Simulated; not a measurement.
## Band-structure calculation, with input and output: Eu

Eu (1 atom in the cell), computed with DFT, LDA, all-electron LAPW, scalar-relativistic, spin-polarised.

The structure derives from an entry of the Crystallography Open Database. It belongs to a series of runs on one base structure; here: functional lda. Figures and captions count atoms from 1; the log counts them from 0 in places.

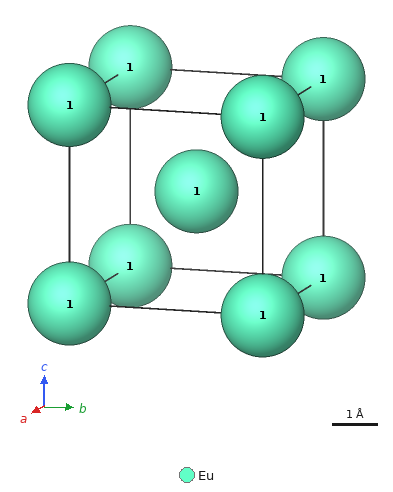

Figure 1. The input geometry (spheres-only view of the cell 2 times as large as that of the calculation, set on its symmetry axes, seen slightly off an axis; atoms are numbered from 1 in the order of the input).

## Summary

- outcome: converged
- space group (tolerance 0.01 Å): Im-3m (229)
- electrons in bands (core shells apart): 27
- free energy: −294870.4762 eV
- Fermi energy: 9.305 eV
- net moment of the cell: 7.28 μB
- integrated absolute moment: 7.28 μB
- pressure: −3.36 GPa
- electronic character: metal
- largest force (length of the vector): under 0.001 eV/Å
- hardware: 1 thread of an x86-64 CPU, shared host
- wall time: 16 s
- peak memory: 0.47 GiB

## Input file
```yaml
crystal:
  lattice:
    - [-2.2755, 2.2755, 2.2755]
    - [2.2755, -2.2755, 2.2755]
    - [2.2755, 2.2755, -2.2755]
  atoms:
    - { symbol: Eu, position: [0.0, 0.0, 0.0], spin: 7.0 }
magnetization:
  spin_polarized: true
kpoints:
  mp_grid: { grid: [13, 13, 13] }
  band_path:
    path:
      - [0.0, 0.0, 0.0]
      - [0.5, -0.5, 0.5]
      - [0.0, 0.0, 0.5]
      - [0.0, 0.0, 0.0]
      - [0.25, 0.25, 0.25]
      - [0.5, -0.5, 0.5]
      - [0.25, 0.25, 0.25]
      - [0.0, 0.0, 0.5]
    npoints: 5
scf:
  occupations: { method: fermi_dirac, width: 0.05 }
hamiltonian:
  xc: lda
  pseudopotentials: { kind: all_electron, lapw: { basis_error: 0.00025 } }
output:
  forces: true
  stress: true
  eigenvalues: true
```

## What the program printed
```
LAPW: plane waves up to 6.972 Å⁻¹, error target 2.5e-4 eV per atom; small_component_spin mean_spin; Eu in spheres of 1.971 Å, 27 of its electrons in bands, Dirac shells [] (how accurate: hamiltonian.pseudopotentials.lapw.basis_error, Limitations)
Engine: dft, x86_64-unknown-linux-gnu
Pseudopotentials: kind: all_electron
Pseudopotential: Eu, LAPW, valence charge 27, lapw/all_electron/scalar/gaussian/Eu, Koelling and Harmon's equation, gaussian nucleus
Functional definition: SPW92
  exchange = slater_x
  correlation = pw_c
Crystal: 1 atoms, lattice volume = 47.129 Å³
Basis set: ecut = 185.19527204455397 eV, 249 PW (Γ), exchange–correlation at level 2
Bands: 21, of which v1, the nominal top of the filled ones, is band 14 counted from 1 (13 counted from 0)
Symmetry: 48 space group operations
Space group: Im-3m (ITA 229), of the structure as read, at distance tolerance 3.6e-5 Å
Magnetic group: BNS 229.140 (UNI 1642), of the structure as read, at distance tolerance 3.6e-5 Å
k-points: 84 of 2197
Non-local potential: Eu, projectors of the file, none
Initial density: superposition of atomic densities (chi_scale 0.1, normalization cell)
Starting moments: Σ|m| = 7 μB on 1 of 1 site
Initial wavefunctions: plane waves of lowest kinetic energy (no species holds an atomic orbital)
Functional: x = slater, c = lda
iter 1 solved again at ethr=3.53e-5 eV; its pass at ethr=1.00e-1 eV (dr2=9.52e-3 eV) is discarded
SCF iter   1: F=—  HF=-294870.467211 eV  |F-HF|=—  |Δ(HF+E_count)|=         —  Δρ=2.89e-3 (↑2.89e-3 ↓2.22e-3)  dr2=9.59e-3  dr2_m=1.42e-3  M=7.165 μB ∫|m|=7.165 μB  β_m=0.30  ethr=3.53e-5  ⟨swp⟩=3.2  Hψ=23693  notcnv=0
Mixer restart at iter 1: flushing history
preconditioner: auto → Kerker (q_TF=auto, 2.486 Å⁻¹)  [metal: Δε(μ)=0.018 eV  Ē_g=11.143 eV  σ=0.050 eV  W_gap=0.09  n_scr=12 (ndim 8)  ℏωp=20.9 eV  f_vac=0.000  D(μ)=1.13/eV (n_scr^D=12)]
spin=Collinear: Kerker preconditioning applied to the charge; magnetization (m = ρ↑ − ρ↓) channel mixes plain (no charge-response kernel on spin).
SCF iter   2: F=—  HF=-294870.470428 eV  |F-HF|=—  |Δ(HF+E_count)|=   3.22e-3  Δρ=2.34e-3 (↑2.34e-3 ↓1.83e-3)  dr2=6.62e-3  dr2_m=9.35e-4  M=7.184 μB ∫|m|=7.184 μB  β_m=0.65  ethr=3.53e-5  ⟨swp⟩=2.0  Hψ=10402  notcnv=0
SCF iter   3: F=—  HF=-294870.479898 eV  |F-HF|=—  |Δ(HF+E_count)|=   9.47e-3  Δρ=1.12e-3 (↑1.12e-3 ↓7.60e-4)  dr2=2.32e-3  dr2_m=1.07e-4  M=7.230 μB ∫|m|=7.230 μB  β_m=0.50  ethr=2.45e-5  ⟨swp⟩=2.1  Hψ=10417  notcnv=0
SCF iter   4: F=—  HF=-294870.475380 eV  |F-HF|=—  |Δ(HF+E_count)|=   4.52e-3  Δρ=7.38e-4 (↑7.38e-4 ↓6.65e-4)  dr2=1.01e-3  dr2_m=9.29e-5  M=7.251 μB ∫|m|=7.251 μB  β_m=0.75  ethr=8.59e-6  ⟨swp⟩=2.0  Hψ=10409  notcnv=0
SCF iter   5: F=—  HF=-294870.475996 eV  |F-HF|=—  |Δ(HF+E_count)|=         —  Δρ=1.77e-4 (↑1.77e-4 ↓1.35e-4)  dr2=1.02e-4  dr2_m=7.46e-7  M=7.283 μB ∫|m|=7.283 μB  β_m=0.72  ethr=3.74e-6  ⟨swp⟩=2.5  Hψ=10551  notcnv=0
the basis was enlarged: its passes take 883.9 KiB over the memory plan, 2 of 2 planned eigensolver slots
SCF iter   6: F=—  HF=-294870.476078 eV  |F-HF|=—  |Δ(HF+E_count)|=   8.25e-5  Δρ=1.29e-4 (↑1.29e-4 ↓9.77e-5)  dr2=5.33e-5  dr2_m=4.39e-7  M=7.283 μB ∫|m|=7.283 μB  β_m=0.86  ethr=3.76e-7  ⟨swp⟩=2.0  Hψ=10407  notcnv=0
SCF iter   7: F=—  HF=-294870.476128 eV  |F-HF|=—  |Δ(HF+E_count)|=   4.95e-5  Δρ=5.26e-5 (↑5.26e-5 ↓4.09e-5)  dr2=6.24e-6  dr2_m=3.36e-7  M=7.285 μB ∫|m|=7.285 μB  β_m=0.93  ethr=1.97e-7  ⟨swp⟩=2.0  Hψ=10408  notcnv=0
iter 8 solved again at ethr=1.82e-10 eV; its pass at ethr=2.31e-8 eV (dr2=4.92e-8 eV) is discarded
SCF iter   8: F=—  HF=-294870.476158 eV  |F-HF|=—  |Δ(HF+E_count)|=   3.02e-5  Δρ=4.66e-6 (↑4.66e-6 ↓3.63e-6)  dr2=4.91e-8  dr2_m=3.49e-10  M=7.283 μB ∫|m|=7.283 μB  β_m=0.93  ethr=1.82e-10  ⟨swp⟩=2.4  Hψ=17212  notcnv=0
SCF iter   9: F=-294870.476158 eV  HF=-294870.476158 eV  |F-HF|=1.69e-9  |Δ(HF+E_count)|=   1.20e-7  Δρ=1.15e-6 (↑1.15e-6 ↓1.11e-6)  dr2=1.94e-9  dr2_m=1.49e-12  M=7.283 μB ∫|m|=7.283 μB  ethr=1.82e-10  ⟨swp⟩=2.0  Hψ=10407  notcnv=0
SCF 1 converged in 9 iterations: F = -294870.476158 eV  dr2 = 1.94e-9
```

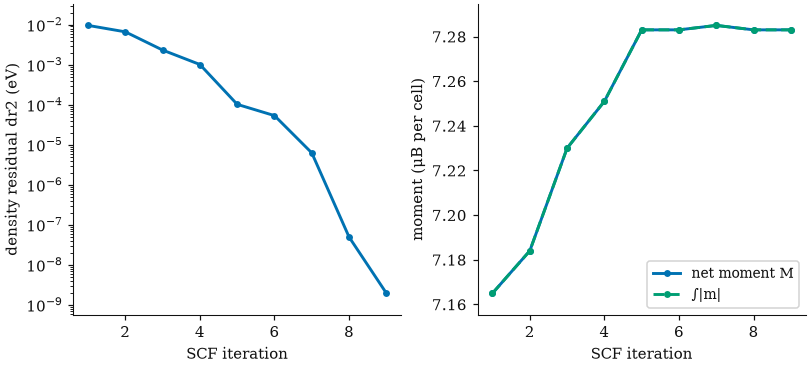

Figure 2. Convergence of the self-consistent field: density residual dr2 and magnetic moment against the SCF iteration. The residual falls at every step. The net moment goes from 7.2 to 7.3 μB per cell.

```
NSCF: frozen V_eff on 36 k-points
SCF converged after 9 iterations
Magnetization: 7.2833 μB (17.1416 up, 9.8584 down)
Absolute magnetization: 7.2834 μB (∫|ρ↑−ρ↓|)
Spin contamination: 0.0041 ħ² per cell (⟨S²⟩ above its minimum at these occupations)
Per-site moments (μB) at R_I (Å): [(7.139449398057561, 1.9706407769466412)]
Free energy (F): -294870.476158 eV
Harris-Foulkes:  -294870.476158 eV  (|F-HF|=1.69e-9)
Internal energy: -294870.463979 eV  (E = F + TS)
E sigma→0 (E₀):  -294870.470069 eV
Entropy (-TS):   -0.012179 eV (-12.179 meV/atom)
Fermi energy:    9.304758 eV
--- Per-component energies (eV) ---
  E_band       = -1247.539185
  E_kinetic    = 319580.942892
  E_xc         = -6418.079370
  E_electrostatic = -608033.327501  (all electrons and nuclei)
  E_smearing   = -0.012179  (= −TS)
  E_closure    = 0.000000  (closes the sum)
  E_atoms      = -294860.212509  (free atoms, spherical and without spin; not in F)
  Σ components = -294870.476158   (vs F -294870.476158, Δ=0.00e0)
  Basis errors (estimates in eV, not in F): energy 1.6e-5 per atom: plane waves 6.0e-6 (3.2e-6 summed), levels above the bands 1.2e-29, relativity 9.0e-8, radial functions 9.8e-6, core shells 3.6e-8; eigenvalues (radial functions only) 2.7e-7; not estimated: angular momenta, meshes, grids; target (lapw.basis_error) 2.5e-4; muffin-tin radii Eu 1.971 Å
--- Forces (eV/Å), atoms counted from 1 ---
  atom   1  Eu    -0.00000000     0.00000000     0.00000000
  max |Σ_I F_I| component: 5.26e-31 eV/Å
--- Stress (GPa, compression-positive) ---
       -3.359659       0.000000       0.000000
        0.000000      -3.359659      -0.000000
        0.000000      -0.000000      -3.359659
  P = ⅓ Tr σ = -3.3597 GPa (-33.597 kbar)
--- Band table (eV; the first three rows and the last of 168) ---
  k-point 0 ↑: bands = ["-123.0487", "-123.0487", "-123.0487", "-123.0424", "-123.0424", "-32.2555", "-10.9403", "-10.9403", "-10.9403", "5.1285", "8.7422", "8.7422", "8.7422", "8.8809", "8.8809", "8.8809", "8.9188", "10.9568", "10.9568", "10.9568", "12.5411"]
  k-point 1 ↑: bands = ["-123.0487", "-123.0487", "-123.0487", "-123.0424", "-123.0424", "-32.2543", "-10.9590", "-10.9464", "-10.9403", "5.2510", "8.7418", "8.7440", "8.7460", "8.8749", "8.8778", "8.8782", "8.9091", "10.8719", "10.9221", "11.0886", "12.4150"]
  k-point 2 ↑: bands = ["-123.0487", "-123.0487", "-123.0487", "-123.0424", "-123.0424", "-32.2509", "-11.0103", "-10.9632", "-10.9403", "5.6047", "8.7414", "8.7481", "8.7575", "8.8594", "8.8604", "8.8720", "8.8969", "10.6516", "10.7529", "11.4696", "12.2371"]
  k-point 83 ↓: bands = ["-117.7721", "-117.7721", "-117.7721", "-117.7575", "-117.7575", "-29.2593", "-8.9411", "-8.9369", "-8.9369", "9.1611", "9.1678", "12.8810", "12.8860", "12.8860", "13.1389", "13.4626", "13.4626", "13.4667", "14.5034", "14.5034", "14.7222"]
```

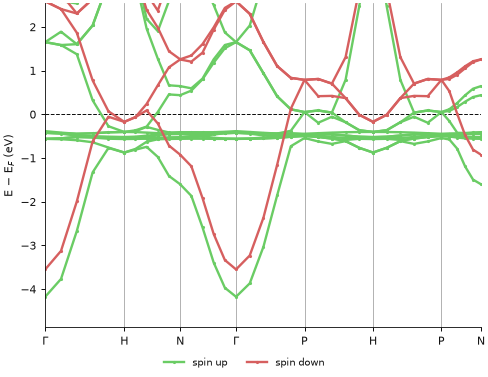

Figure 3. Band structure along Γ–H–N–Γ–P–H–P–N, with energies from the Fermi level. Bands cross the Fermi level: a metal at this level of theory.

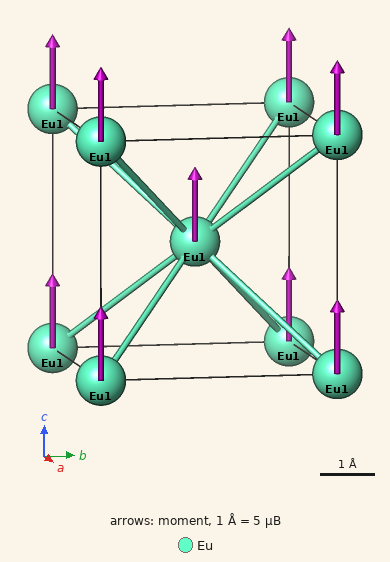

Figure 4. Magnetic moments of the sites as pink arrows (ball-and-stick view of the cell 2 times as large as that of the calculation, set on its symmetry axes, seen slightly off an axis; atoms are numbered from 1 in the order of the input); small moments hardly show. The run is collinear, so the axis drawn is arbitrary. Site moments: Eu1 (7.14 μB). They are counted near the atoms and needn't add up to the moment of the cell.
